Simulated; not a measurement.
# La₇Pt₃ seen along its three axes

La₇Pt₃, hexagonal, space group P6₃mc (No. 186), a = 10.207 Å and c = 6.443 Å. This is the relaxed structure, by PBEsol.

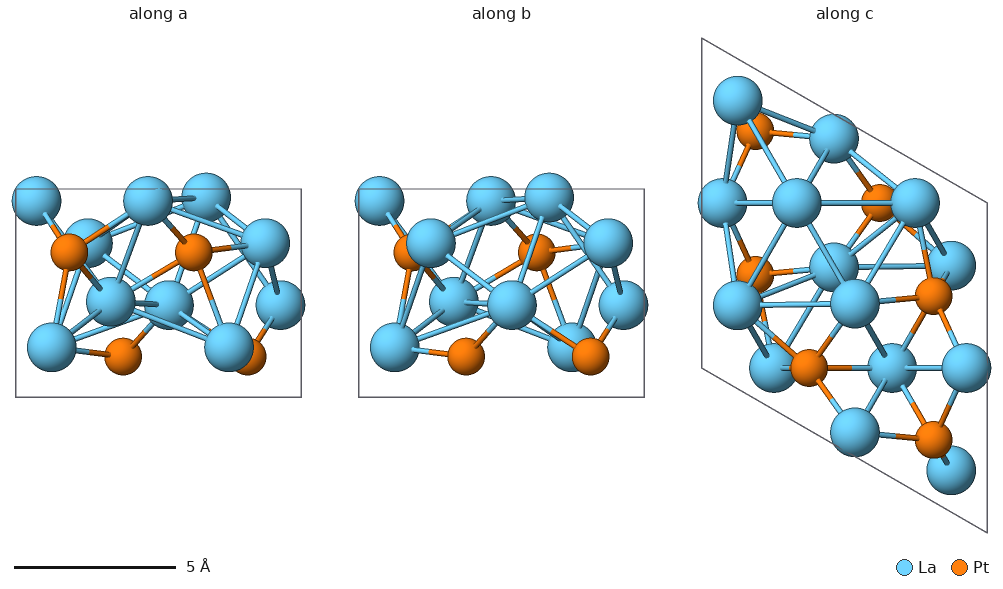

Down c the outline of the cell is a rhombus with angles of 60° and 120°, 10.21 Å on a side. The other two views show the cell's height c = 6.44 Å.

Atoms that lie behind one another merge in such a view: the 20 balls drawn show at 14 places down a, 14 places down b and 20 places down c.

The structure is taken as given: this run doesn't tell whether it is the form that the compound takes at room conditions.

Run time: 6.7 min on 4 threads of Arm Neoverse V2, shared host (cell relaxation, PBEsol, La7Pt3, 20 atoms, k-mesh 5×5×6, cutoff 420 eV).
